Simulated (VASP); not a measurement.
# Density of states of SnO₂

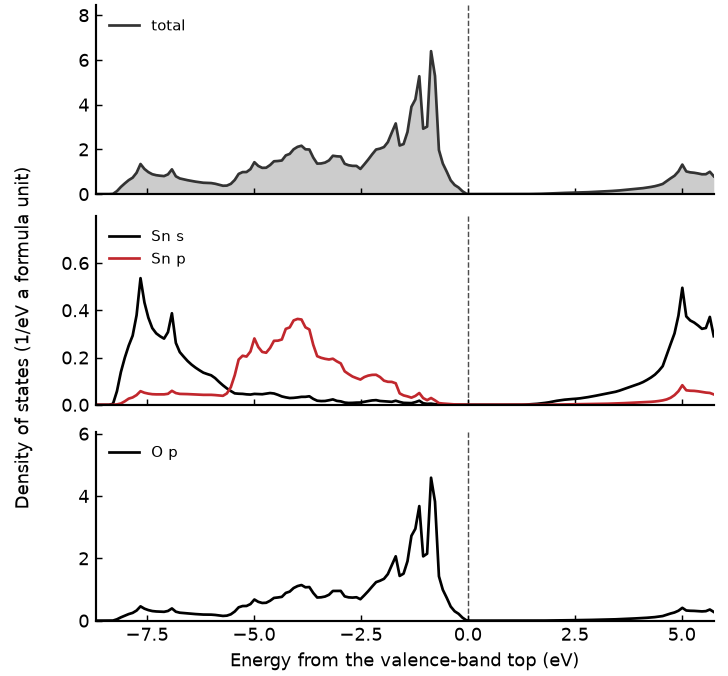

Cassiterite (SnO₂) in the tetragonal space group P4₂/mnm; a = 4.730 Å and c = 3.196 Å. Calculated in VASP with the LDA functional (6 × 6 × 9 k-points). The cell was relaxed with LDA. Zero is the top of the valence band.

A gap of 1.14 eV parts the filled from the empty states on this mesh. From about −8.2 eV up to zero the filled states follow one another without a break and hold 12 electrons a formula unit; taken together they are mostly O p (about 60 %). The run's other 14 electrons a formula unit lie deeper. In the first eV above the gap the states are a mix of Sn s (45 %), O s (20 %) and O p (15 %). Gaps from LDA tend to be too small. Just above the gap the states are so sparse that the curve seems empty up to about 2.1 eV. Shares are parts of the total, and like the curves by orbital they count only what lies inside spheres round the atoms. Spin–orbit coupling is left out.

The run (VASP, SCF and DOS, LDA, SnO2, 6 atoms, k-mesh 6×6×9, cutoff 520 eV) took 46 s on 4 MPI ranks of AMD EPYC 7R43 (Zen 3), shared host.
